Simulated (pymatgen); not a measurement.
# X-ray powder lines of K₂TiF₆

K₂TiF₆ is trigonal, space group P3̄m1 (No. 164). What is shown is a simulation from the crystal structure: X-rays of 0.7293 Å, from 2° to 30°, kinematic theory, the atoms at rest. Lines under 1 % of the strongest are left out.

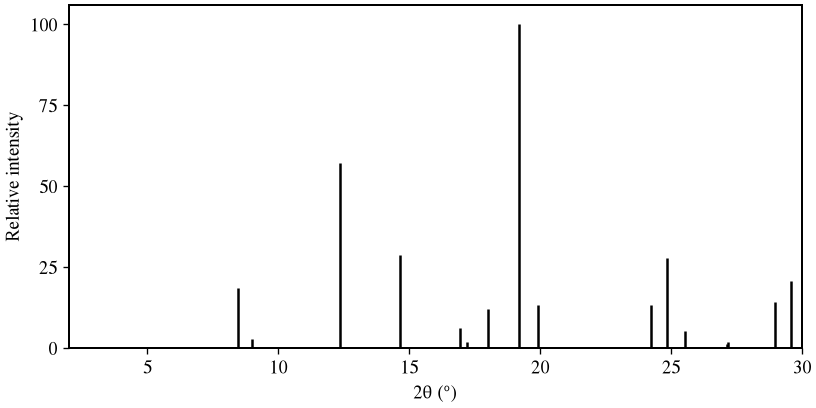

**(110) stands at 14.66° and (002) at 18.02°. What are a and c of this trigonal cell?** (110) gives a = d√(4(h² + hk + k²)/3) = 2.857 × 2.000 = 5.72 Å; (002) gives c = 2d = 2 × 2.328 = 4.66 Å.

**Where would the line at 24.84° stand with Co Kα radiation (1.79026 Å)?** The spacing stays at 1.696 Å, so sin θ = 1.79026 / (2 × 1.696) = 0.5278 and 2θ = 63.7°.

**Which spacing of lattice planes gives the strongest line?** d = λ / (2 sin θ) = 0.7293 / (2 × sin 9.605°) = 2.185 Å; the planes are (021).

The run (pymatgen, X-ray powder pattern, K2TiF6) took 1.2 s on 1 thread of Arm Neoverse V2, shared host.
